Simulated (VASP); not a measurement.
# Which band structure is which?

CdS and HgS in one structure type (F4̄3m), both calculated in VASP with the TB-mBJ functional and spin–orbit coupling. They differ in one element alone, Cd and Hg, which stand in one column of the periodic table. Each panel has its zero at its own valence-band top.

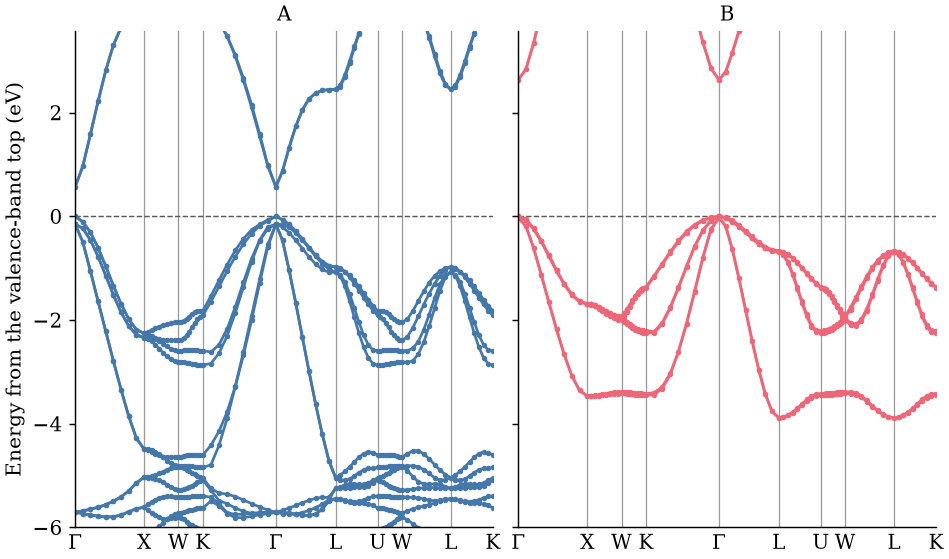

**Which panel shows which compound? The gap falls down the column in these runs.**

A is HgS and B is CdS.

| compound | a (Å) | gap on the path (eV) | kind | valence top | conduction bottom |
| --- | --- | --- | --- | --- | --- |
| CdS | 5.83 | 2.63 | direct | Γ | Γ |
| HgS | 5.85 | 0.57 | direct | Γ | Γ |

Both gaps are direct on this path. Spin–orbit coupling is included.

Wall times of the underlying runs (VASP, SCF and bands, TB-mBJ, spin-orbit, 2 atoms, k-mesh 6×6×6, cutoff 350 eV), on shared hosts:

| formula | hardware | wall time |
| --- | --- | --- |
| CdS | 4 MPI ranks of AMD EPYC 9R45 (Zen 5) | 90 s |
| HgS | 4 MPI ranks of AMD EPYC 7R43 (Zen 3) | 3.5 min |
